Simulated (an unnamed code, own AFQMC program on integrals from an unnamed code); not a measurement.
# BGeH₄+ (singlet): AFQMC on the coupled-cluster ladder, 6-31G

Aim: compute BGeH₄+ (singlet) with auxiliary-field quantum Monte Carlo on the same integrals as coupled cluster, and set the energies side by side.

Program: unnamed code, Gaussian basis, and an in-house AFQMC program on its integrals; all values are calculated. Level of theory: 6-31G, frozen cores. These are calculated values, not measurements.

The runs, in order: PBE (unrestricted); r2SCAN (unrestricted); PBE0 (unrestricted); B3LYP (unrestricted); CCSD(T) on RHF; wB97M-V (unrestricted); B2PLYP (unrestricted); CCSDT(Q) on RHF; CCSDTQ on RHF; CCSD(T) on RHF; CCSD(T) on RHF; PBE (unrestricted); r2SCAN (unrestricted); PBE0 (unrestricted); B3LYP (unrestricted); wB97M-V (unrestricted); B2PLYP (unrestricted); Phaseless AFQMC, CISD trial on RHF; Phaseless AFQMC, single-determinant trial on RHF; Free-projection AFQMC, CISD trial on RHF; Free-projection AFQMC, CID trial on RHF; Free-projection AFQMC, CISD trial on RHF; UHF.

## 1. What is computed

The geometry is a PBE0/def2-TZVP stationary point (not a proven minimum) of the parent state, kept for this charge and spin. No spin-orbit coupling is included. The filled d shell of Ge may be among the frozen orbitals whatever the setting's name suggests; the logs give the count.

6 atoms, charge 1, spin multiplicity 1.

Atoms are counted from 1 here; the program's logs count them from 0.

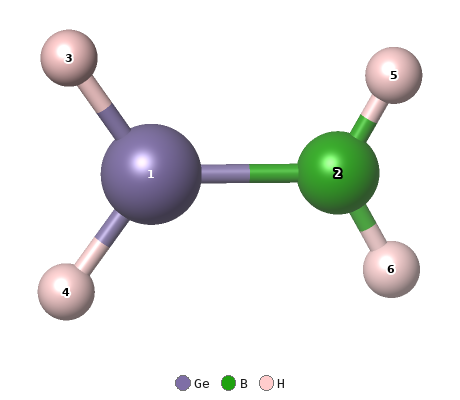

The structure; germanium purple, boron green, hydrogen pink; atoms are numbered from 1 in the order of the file.

Geometry (Å):

```xyz
6
BGeH4
Ge    0.0000    0.0000    0.2823
B     0.0000    0.0000   -1.6912
H     0.0000    1.2553    1.1670
H     0.0000   -1.2553    1.1670
H     0.0000    1.0424   -2.2706
H     0.0000   -1.0424   -2.2706
```

## 2. PBE (unrestricted)

Input file in.yaml:

```yaml
crystal:
  periodic: [false, false, false]
  atoms:
    - {symbol: Ge, position_ang: [0.000000, 0.000000, 0.282333]}
    - {symbol: B, position_ang: [0.000000, 0.000000, -1.691224]}
    - {symbol: H, position_ang: [0.000000, 1.255258, 1.166980]}
    - {symbol: H, position_ang: [0.000000, -1.255258, 1.166980]}
    - {symbol: H, position_ang: [0.000000, 1.042369, -2.270633]}
    - {symbol: H, position_ang: [0.000000, -1.042369, -2.270633]}
basis:
  gaussian: {orbitals: 6-31G}
total_charge: 1
magnetization: {spin_polarized: true, initial_magnetization: 0}
hamiltonian: {xc: {name: PBE}}
output: {orbitals: {seedname: orbitals}}
```

On the command line:

```console
dft run in.yaml --threads 1 --pin off --events-out ev --progress --plain --max-ram 8192MiB --backend cpu
```

The log of the run:

```text
Functional definition: PBE
  name "PBE"
  cite "Perdew, Burke & Ernzerhof, Phys. Rev. Lett. 77, 3865 (1996) doi:10.1103/PhysRevLett.77.3865"
  parent pbe
  parameter kappa = 0.804
  parameter beta = 0.06672455060314922
  exchange = pbe_x(kappa = kappa, mu = beta*pi^2/3)
  correlation = pbe_c(beta = beta)
504 factors; integrals over basis functions are off by at most 4.4e-4 eV
mean field evaluation 1: about -57227.2844 eV, gradient 1.7e1 eV
mean field evaluation 2: about -57227.5240 eV, gradient 1.7e1 eV
mean field evaluation 4: about -57229.3629 eV, gradient 4.3e-1 eV
mean field evaluation 8: about -57229.3480 eV, gradient 6.6e-3 eV
mean field -57229.34804475 eV, -2103.1397491991 hartree, gradient 1.9e-5 eV, S^2 0.000000; 0 other end points of the search recorded, 0 dependent functions left out
reference -57229.34807687 eV, -2103.1397503796 hartree; 20, 20 occupied and 26, 26 virtual orbitals, 504 factors
Total energy: -57229.34807687 eV, -2103.1397503796 hartree
```

It took 1.1 s on 1 thread of AMD EPYC 7R13 (Zen 3), shared host.

From the report: ⟨S²⟩ of the determinant 0.000 (pure singlet: 0.00).

## 3. r2SCAN (unrestricted)

in.yaml, as its differences from that of step 2:

```diff
@@ -13,3 +13,2 @@
 magnetization: {spin_polarized: true, initial_magnetization: 0}
-hamiltonian: {xc: {name: PBE}}
-output: {orbitals: {seedname: orbitals}}
+hamiltonian: {xc: {name: r2SCAN}}
```

The command is unchanged.

The log of the run:

```text
Functional definition: r2SCAN
  name "r2SCAN"
  cite "Furness, Kaplan, Ning, Perdew & Sun, J. Phys. Chem. Lett. 11, 8208 (2020) doi:10.1021/acs.jpclett.0c02405"
  cite "Furness, Kaplan, Ning, Perdew & Sun, J. Phys. Chem. Lett. 11, 9248 (2020) doi:10.1021/acs.jpclett.0c03077"
  parent r2scan
  parameter k0 = 0.174
  parameter k1 = 0.065
  parameter a1 = 4.9479
  exchange = r2scan_x(k0 = k0, k1 = k1, a1 = a1)
  correlation = r2scan_c
504 factors; integrals over basis functions are off by at most 4.4e-4 eV
mean field evaluation 1: about -57236.8400 eV, gradient 1.4e1 eV
mean field evaluation 2: about -57237.3011 eV, gradient 1.2e1 eV
mean field evaluation 4: about -57238.2512 eV, gradient 4.1e-1 eV
mean field evaluation 8: about -57238.2425 eV, gradient 2.0e-3 eV
mean field -57238.24245243 eV, -2103.4666126524 hartree, gradient 1.7e-5 eV, S^2 0.000000; 0 other end points of the search recorded, 0 dependent functions left out
reference -57238.24246250 eV, -2103.4666130228 hartree; 20, 20 occupied and 26, 26 virtual orbitals, 504 factors
Total energy: -57238.24246250 eV, -2103.4666130228 hartree
```

Run time: 2 s. Hardware: 1 thread of AMD EPYC 7R13 (Zen 3), shared host.

From the report: ⟨S²⟩ of the determinant 0.000 (pure singlet: 0.00).

## 4. PBE0 (unrestricted)

in.yaml, as its differences from that of step 3:

```diff
@@ -13,2 +13,3 @@
 magnetization: {spin_polarized: true, initial_magnetization: 0}
-hamiltonian: {xc: {name: r2SCAN}}
+hamiltonian: {xc: {name: PBE0}}
+output: {orbitals: {seedname: orbitals}}
```

Same command.

The log of the run:

```text
Functional definition: PBE0
  name "PBE0"
  cite "Adamo & Barone, J. Chem. Phys. 110, 6158 (1999) doi:10.1063/1.478522"
  cite "Perdew, Burke & Ernzerhof, Phys. Rev. Lett. 77, 3865 (1996) doi:10.1103/PhysRevLett.77.3865"
  parent pbe
  parameter a = 0.25
  parameter kappa = 0.804
  parameter beta = 0.06672455060314922
  exchange = (1 - a)*pbe_x(kappa = kappa, mu = beta*pi^2/3) + a*exact_x
  correlation = pbe_c(beta = beta)
504 factors; integrals over basis functions are off by at most 4.4e-4 eV
mean field evaluation 1: about -57230.1821 eV, gradient 1.3e1 eV
mean field evaluation 2: about -57230.7757 eV, gradient 8.9e0 eV
mean field evaluation 4: about -57231.2650 eV, gradient 3.3e-1 eV
mean field evaluation 8: about -57231.3165 eV, gradient 1.5e-2 eV
mean field -57231.31654342 eV, -2103.2120901911 hartree, gradient 1.0e-5 eV, S^2 0.000000; 0 other end points of the search recorded, 0 dependent functions left out
reference -57231.31656647 eV, -2103.2120910381 hartree; 20, 20 occupied and 26, 26 virtual orbitals, 504 factors
Total energy: -57231.31656647 eV, -2103.2120910381 hartree
```

It took 1.4 s on 1 thread of AMD EPYC 7R13 (Zen 3), shared host.

From the report: ⟨S²⟩ of the determinant 0.000 (pure singlet: 0.00).

## 5. B3LYP (unrestricted)

in.yaml, as its differences from that of step 4:

```diff
@@ -13,3 +13,2 @@
 magnetization: {spin_polarized: true, initial_magnetization: 0}
-hamiltonian: {xc: {name: PBE0}}
-output: {orbitals: {seedname: orbitals}}
+hamiltonian: {xc: {name: B3LYP}}
```

Launched as before.

The log of the run (excerpt; [...] marks lines left out):

```text
Functional definition: B3LYP
  name "B3LYP"
  cite "Stephens, Devlin, Chabalowski & Frisch, J. Phys. Chem. 98, 11623 (1994) doi:10.1021/j100096a001"
  cite "Becke, Phys. Rev. A 38, 3098 (1988) doi:10.1103/PhysRevA.38.3098"
  cite "Lee, Yang & Parr, Phys. Rev. B 37, 785 (1988) doi:10.1103/PhysRevB.37.785"
  cite "Vosko, Wilk & Nusair, Can. J. Phys. 58, 1200 (1980) doi:10.1139/p80-159"
[...]
504 factors; integrals over basis functions are off by at most 4.4e-4 eV
[...]
mean field -57241.10669361 eV, -2103.5718715745 hartree, gradient 2.4e-5 eV, S^2 0.000000; 0 other end points of the search recorded, 0 dependent functions left out
reference -57241.10690094 eV, -2103.5718791936 hartree; 20, 20 occupied and 26, 26 virtual orbitals, 504 factors
Total energy: -57241.10690094 eV, -2103.5718791936 hartree
```

It took 1.3 s on 1 thread of AMD EPYC 7R13 (Zen 3), shared host.

From the report: ⟨S²⟩ of the determinant 0.000 (pure singlet: 0.00).

## 6. CCSD(T) on RHF

in.yaml, as its differences from that of step 5:

```diff
@@ -12,3 +12,3 @@
 total_charge: 1
-magnetization: {spin_polarized: true, initial_magnetization: 0}
-hamiltonian: {xc: {name: B3LYP}}
+magnetization: {spin_polarized: false}
+correlation: {method: ccsd_t, electrons: outside_noble_gas, hamiltonian_folder: ham}
```

On the command line:

```console
dft run in.yaml --threads 1 --pin off --events-out ev --progress --plain --max-ram 24576MiB --backend cuda --devices 0, --max-vram 18GiB
```

The log of the run (excerpt; [...] marks lines left out):

```text
Functional definition: HF
  name "HF"
  cite "Fock, Z. Phys. 61, 126 (1930) doi:10.1007/BF01340294"
  parent pbe
[...]
504 factors; integrals over basis functions are off by at most 4.4e-4 eV
[...]
mean field -57189.65318956 eV, -2101.6809901771 hartree, gradient 8.3e-7 eV, S^2 0.000000; 0 other end points of the search recorded, 0 dependent functions left out
15 core orbitals not correlated: weight in the atoms' cores, before any rotation towards them, 0.998 or more for the frozen orbitals, at most 0.001 for the correlated occupied ones
reference -57189.65318956 eV, -2101.6809901771 hartree; 5, 5 occupied and 26, 26 virtual orbitals, 504 factors
second order -2.45326550 eV of doubles, -0.00000000 eV of singles
cycle   1  -2.99141798 eV  change   -5.4e-1 eV  update   5.6e-2
[...]
cycle   9  -3.22882597 eV  change    4.1e-6 eV  update   4.4e-6
perturbative correction -0.05184482 eV, -0.0019052620 hartree
Total energy: -57192.93386035 eV, -2101.8015526049 hartree
```

It took 7.5 s on 1 × NVIDIA H100 80GB HBM3 with 1 thread of AMD EPYC 7R13 (Zen 3), shared host.

From the report: correlation -3.2807 eV; T1 0.007; largest double amplitude 0.04.

This run also writes the integrals to the folder ham.

## 7. wB97M-V (unrestricted)

in.yaml, as its differences from that of step 6:

```diff
@@ -12,3 +12,4 @@
 total_charge: 1
-magnetization: {spin_polarized: false}
-correlation: {method: ccsd_t, electrons: outside_noble_gas, hamiltonian_folder: ham}
+magnetization: {spin_polarized: true, initial_magnetization: 0}
+hamiltonian: {xc: {name: wB97M-V}}
+output: {orbitals: {seedname: orbitals}}
```

On the command line:

```console
dft run in.yaml --threads 1 --pin off --events-out ev --progress --plain --max-ram 8192MiB --backend cpu
```

The log of the run (excerpt; [...] marks lines left out):

```text
Functional definition: wB97M-V
  name "wB97M-V"
  cite "Mardirossian & Head-Gordon, J. Chem. Phys. 144, 214110 (2016) doi:10.1063/1.4952647"
  cite "Becke, J. Chem. Phys. 107, 8554 (1997) doi:10.1063/1.475007"
  cite "Vydrov & Van Voorhis, J. Chem. Phys. 133, 244103 (2010) doi:10.1063/1.3521275"
  # Of w^i u^j: cxij and so on, Table III.
[...]
  gx(w, u) = 1 - cx + cx01*u + cx10*w
  gss(w, u) = css00 + css04*u^4 + css10*w + css20*w^2 + css43*w^4*u^3
  gos(w, u) = cos00 + cos10*w + (cos20 + cos21*u)*w^2 + (cos60 + cos61*u)*w^6
[...]
      + integral(e_c_pw_mod_opposite_spin*gos(b97_w_opposite, b97_u_opposite)) + vv10(b, c)
504 factors; integrals over basis functions are off by at most 4.4e-4 eV
155 factors; integrals over basis functions are off by at most 1.1e-5 eV
[...]
mean field -57235.74904158 eV, -2103.3749814939 hartree, gradient 1.8e-5 eV, S^2 0.000000; 0 other end points of the search recorded, 0 dependent functions left out
reference -57235.74907879 eV, -2103.3749828614 hartree; 20, 20 occupied and 26, 26 virtual orbitals, 504 factors
Total energy: -57235.74907879 eV, -2103.3749828614 hartree
```

It took 4.4 s on 1 thread of AMD EPYC 7R13 (Zen 3), shared host.

From the report: ⟨S²⟩ of the determinant 0.000 (pure singlet: 0.00).

## 8. B2PLYP (unrestricted)

in.yaml, as its differences from that of step 7:

```diff
@@ -13,3 +13,3 @@
 magnetization: {spin_polarized: true, initial_magnetization: 0}
-hamiltonian: {xc: {name: wB97M-V}}
-output: {orbitals: {seedname: orbitals}}
+hamiltonian: {xc: {name: B2PLYP}}
+correlation: {electrons: outside_noble_gas}
```

Same command.

The log of the run (excerpt; [...] marks lines left out):

```text
Functional definition: B2PLYP
  name "B2PLYP"
  cite "Grimme, J. Chem. Phys. 124, 034108 (2006) doi:10.1063/1.2148954"
  cite "Becke, Phys. Rev. A 38, 3098 (1988) doi:10.1103/PhysRevA.38.3098"
  cite "Lee, Yang & Parr, Phys. Rev. B 37, 785 (1988) doi:10.1103/PhysRevB.37.785"
[...]
504 factors; integrals over basis functions are off by at most 4.4e-4 eV
[...]
mean field -57225.87349343 eV, -2103.0120617933 hartree, gradient 3.0e-6 eV, S^2 0.000000; 0 other end points of the search recorded, 0 dependent functions left out
15 core orbitals not correlated: weight in the atoms' cores, before any rotation towards them, 0.997 or more for the frozen orbitals, at most 0.001 for the correlated occupied ones
reference -57225.87362415 eV, -2103.0120665971 hartree; 5, 5 occupied and 26, 26 virtual orbitals, 504 factors
second order -3.10751686 eV of doubles, -0.00000000 eV of singles
Total energy: -57226.71265370 eV, -2103.0429003645 hartree
```

Wall time 1.3 s (1 thread of AMD EPYC 7R13 (Zen 3), shared host).

From the report: ⟨S²⟩ of the determinant 0.000 (pure singlet: 0.00).

## 9. CCSDT(Q) on RHF

in.yaml, as its differences from that of step 8:

```diff
@@ -12,4 +12,3 @@
 total_charge: 1
-magnetization: {spin_polarized: true, initial_magnetization: 0}
-hamiltonian: {xc: {name: B2PLYP}}
-correlation: {electrons: outside_noble_gas}
+magnetization: {spin_polarized: false}
+correlation: {method: ccsdt_q, electrons: outside_noble_gas}
```

On the command line:

```console
dft run in.yaml --threads 1 --pin off --events-out ev --progress --plain --max-ram 24576MiB --backend cuda --devices 0, --max-vram 18GiB
```

The log of the run (excerpt; [...] marks lines left out):

```text
Functional definition: HF
  name "HF"
  cite "Fock, Z. Phys. 61, 126 (1930) doi:10.1007/BF01340294"
  parent pbe
[...]
884 factors; integrals over basis functions are off by at most 1.9e-7 eV
[...]
mean field -57189.65344263 eV, -2101.6809994774 hartree, gradient 4.4e-6 eV, S^2 0.000000; 0 other end points of the search recorded, 0 dependent functions left out
15 core orbitals not correlated: weight in the atoms' cores, before any rotation towards them, 0.998 or more for the frozen orbitals, at most 0.001 for the correlated occupied ones
reference -57189.65344263 eV, -2101.6809994774 hartree; 5, 5 occupied and 26, 26 virtual orbitals, 884 factors
second order -2.45333550 eV of doubles, -0.00000000 eV of singles
cycle   1  -2.99146756 eV  change   -5.4e-1 eV  update   5.9e-2
[...]
cycle  14  -3.29632315 eV  change   -3.9e-7 eV  update   4.1e-7
perturbative correction -0.00152487 eV, -0.0000560378 hartree
Total energy: -57192.95129064 eV, -2101.8021931565 hartree
```

Wall time 6.5 s (1 × NVIDIA H100 80GB HBM3 with 1 thread of AMD EPYC 7R13 (Zen 3), shared host).

From the report: correlation -3.2978 eV; T1 0.007; largest double amplitude 0.05.

## 10. CCSDTQ on RHF

in.yaml, as its differences from that of step 9:

```diff
@@ -13,2 +13,2 @@
 magnetization: {spin_polarized: false}
-correlation: {method: ccsdt_q, electrons: outside_noble_gas}
+correlation: {method: ccsdtq, electrons: outside_noble_gas}
```

The command is unchanged.

The log of the run (excerpt; [...] marks lines left out):

```text
Functional definition: HF
  name "HF"
  cite "Fock, Z. Phys. 61, 126 (1930) doi:10.1007/BF01340294"
  parent pbe
[...]
884 factors; integrals over basis functions are off by at most 1.9e-7 eV
[...]
mean field -57189.65344263 eV, -2101.6809994774 hartree, gradient 4.4e-6 eV, S^2 0.000000; 0 other end points of the search recorded, 0 dependent functions left out
15 core orbitals not correlated: weight in the atoms' cores, before any rotation towards them, 0.998 or more for the frozen orbitals, at most 0.001 for the correlated occupied ones
reference -57189.65344263 eV, -2101.6809994774 hartree; 5, 5 occupied and 26, 26 virtual orbitals, 884 factors
second order -2.45333550 eV of doubles, -0.00000000 eV of singles
cycle   1  -2.99146756 eV  change   -5.4e-1 eV  update   5.9e-2
[...]
cycle  14  -3.29828878 eV  change   -9.7e-7 eV  update   8.9e-7
Total energy: -57192.95173142 eV, -2101.8022093545 hartree
```

Run time: 10 s. Hardware: 1 × NVIDIA H100 80GB HBM3 with 1 thread of AMD EPYC 7R13 (Zen 3), shared host.

From the report: correlation -3.2983 eV; T1 0.007; largest double amplitude 0.05.

## 11. CCSD(T) on RHF

in.yaml, as its differences from that of step 10:

```diff
@@ -10,5 +10,5 @@
 basis:
-  gaussian: {orbitals: 6-31G}
+  gaussian: {orbitals: def2-TZVPP}
 total_charge: 1
 magnetization: {spin_polarized: false}
-correlation: {method: ccsdtq, electrons: outside_noble_gas}
+correlation: {method: ccsd_t, electrons: outside_noble_gas}
```

The command is unchanged.

The log of the run (excerpt; [...] marks lines left out):

```text
Functional definition: HF
  name "HF"
  cite "Fock, Z. Phys. 61, 126 (1930) doi:10.1007/BF01340294"
  parent pbe
[...]
811 factors; integrals over basis functions are off by at most 9.6e-4 eV
[...]
mean field -57199.71367832 eV, -2102.0507063199 hartree, gradient 1.0e-5 eV, S^2 0.000000; 0 other end points of the search recorded, 0 dependent functions left out
15 core orbitals not correlated: weight in the atoms' cores, before any rotation towards them, 1.000 or more for the frozen orbitals, at most 0.000 for the correlated occupied ones
reference -57199.71367832 eV, -2102.0507063199 hartree; 5, 5 occupied and 115, 115 virtual orbitals, 811 factors
second order -5.07783396 eV of doubles, -0.00000000 eV of singles
cycle   1  -5.80536733 eV  change   -7.3e-1 eV  update   6.0e-2
[...]
cycle   9  -6.08231954 eV  change    3.3e-6 eV  update   7.8e-6
perturbative correction -0.14834717 eV, -0.0054516581 hartree
Total energy: -57205.94434504 eV, -2102.2796790984 hartree
```

Wall time 4.5 s (1 × NVIDIA H100 80GB HBM3 with 1 thread of AMD EPYC 7R13 (Zen 3), shared host).

From the report: correlation -6.2307 eV; T1 0.008; largest double amplitude 0.04.

## 12. CCSD(T) on RHF

in.yaml, as its differences from that of step 11:

```diff
@@ -10,3 +10,3 @@
 basis:
-  gaussian: {orbitals: def2-TZVPP}
+  gaussian: {orbitals: "def2-QZVPP.json"}
 total_charge: 1
```

Launched as before.

The log of the run (excerpt; [...] marks lines left out):

```text
Functional definition: HF
  name "HF"
  cite "Fock, Z. Phys. 61, 126 (1930) doi:10.1007/BF01340294"
  parent pbe
[...]
1651 factors; integrals over basis functions are off by at most 7.5e-4 eV
[...]
mean field -57200.89624081 eV, -2102.0941646896 hartree, gradient 5.6e-7 eV, S^2 0.000000; 0 other end points of the search recorded, 0 dependent functions left out
15 core orbitals not correlated: weight in the atoms' cores, before any rotation towards them, 1.000 or more for the frozen orbitals, at most 0.000 for the correlated occupied ones
reference -57200.89624081 eV, -2102.0941646896 hartree; 5, 5 occupied and 246, 246 virtual orbitals, 1651 factors
second order -5.40847136 eV of doubles, -0.00000000 eV of singles
cycle   1  -6.05405541 eV  change   -6.5e-1 eV  update   5.9e-2
[...]
cycle   9  -6.33030753 eV  change   -1.3e-8 eV  update   8.4e-6
perturbative correction -0.16279118 eV, -0.0059824657 hartree
Total energy: -57207.38933952 eV, -2102.3327816662 hartree
```

It took 7 s on 1 × NVIDIA H100 80GB HBM3 with 1 thread of AMD EPYC 7R13 (Zen 3), shared host.

From the report: correlation -6.4931 eV; T1 0.009; largest double amplitude 0.04.

## 13. PBE (unrestricted)

in.yaml, as its differences from that of step 12:

```diff
@@ -10,5 +10,6 @@
 basis:
-  gaussian: {orbitals: "def2-QZVPP.json"}
+  gaussian: {orbitals: def2-TZVP}
 total_charge: 1
-magnetization: {spin_polarized: false}
-correlation: {method: ccsd_t, electrons: outside_noble_gas}
+magnetization: {spin_polarized: true, initial_magnetization: 0}
+hamiltonian: {xc: {name: PBE}}
+output: {orbitals: {seedname: orbitals}}
```

On the command line:

```console
dft run in.yaml --threads 1 --pin off --events-out ev --progress --plain --max-ram 8192MiB --backend cpu
```

The log of the run:

```text
Functional definition: PBE
  name "PBE"
  cite "Perdew, Burke & Ernzerhof, Phys. Rev. Lett. 77, 3865 (1996) doi:10.1103/PhysRevLett.77.3865"
  parent pbe
  parameter kappa = 0.804
  parameter beta = 0.06672455060314922
  exchange = pbe_x(kappa = kappa, mu = beta*pi^2/3)
  correlation = pbe_c(beta = beta)
703 factors; their error is unknown
mean field evaluation 1: about -57235.9356 eV, gradient 2.5e1 eV
mean field evaluation 2: about -57207.7653 eV, gradient 4.9e1 eV
mean field evaluation 4: about -57239.3223 eV, gradient 4.2e0 eV
mean field evaluation 8: about -57239.4609 eV, gradient 1.4e-1 eV
mean field evaluation 16: about -57239.4430 eV, gradient 2.5e-5 eV
mean field -57239.44302104 eV, -2103.5107327354 hartree, gradient 2.5e-5 eV, S^2 0.000000; 0 other end points of the search recorded, 0 dependent functions left out
reference -57239.44306050 eV, -2103.5107341852 hartree; 20, 20 occupied and 83, 83 virtual orbitals, 703 factors
Total energy: -57239.44306050 eV, -2103.5107341852 hartree
```

Wall time 2 s (1 thread of AMD EPYC 7R13 (Zen 3), shared host).

From the report: ⟨S²⟩ of the determinant 0.000 (pure singlet: 0.00).

## 14. r2SCAN (unrestricted)

in.yaml, as its differences from that of step 13:

```diff
@@ -13,3 +13,2 @@
 magnetization: {spin_polarized: true, initial_magnetization: 0}
-hamiltonian: {xc: {name: PBE}}
-output: {orbitals: {seedname: orbitals}}
+hamiltonian: {xc: {name: r2SCAN}}
```

Launched as before.

The log of the run:

```text
Functional definition: r2SCAN
  name "r2SCAN"
  cite "Furness, Kaplan, Ning, Perdew & Sun, J. Phys. Chem. Lett. 11, 8208 (2020) doi:10.1021/acs.jpclett.0c02405"
  cite "Furness, Kaplan, Ning, Perdew & Sun, J. Phys. Chem. Lett. 11, 9248 (2020) doi:10.1021/acs.jpclett.0c03077"
  parent r2scan
  parameter k0 = 0.174
  parameter k1 = 0.065
  parameter a1 = 4.9479
  exchange = r2scan_x(k0 = k0, k1 = k1, a1 = a1)
  correlation = r2scan_c
703 factors; their error is unknown
mean field evaluation 1: about -57246.1280 eV, gradient 2.0e1 eV
mean field evaluation 2: about -57246.6931 eV, gradient 1.9e1 eV
mean field evaluation 4: about -57248.5925 eV, gradient 9.6e-1 eV
mean field evaluation 8: about -57248.5801 eV, gradient 1.0e-1 eV
mean field evaluation 16: about -57248.3577 eV, gradient 1.9e0 eV
mean field -57248.58016058 eV, -2103.8465164198 hartree, gradient 2.7e-5 eV, S^2 0.000000; 1 other end points of the search recorded, 0 dependent functions left out
reference -57248.58017415 eV, -2103.8465169186 hartree; 20, 20 occupied and 83, 83 virtual orbitals, 703 factors
Total energy: -57248.58017415 eV, -2103.8465169186 hartree
```

Run time: 4.5 s. Hardware: 1 thread of AMD EPYC 7R13 (Zen 3), shared host.

From the report: ⟨S²⟩ of the determinant 0.000 (pure singlet: 0.00).

(Continued in part 2 of 2.)
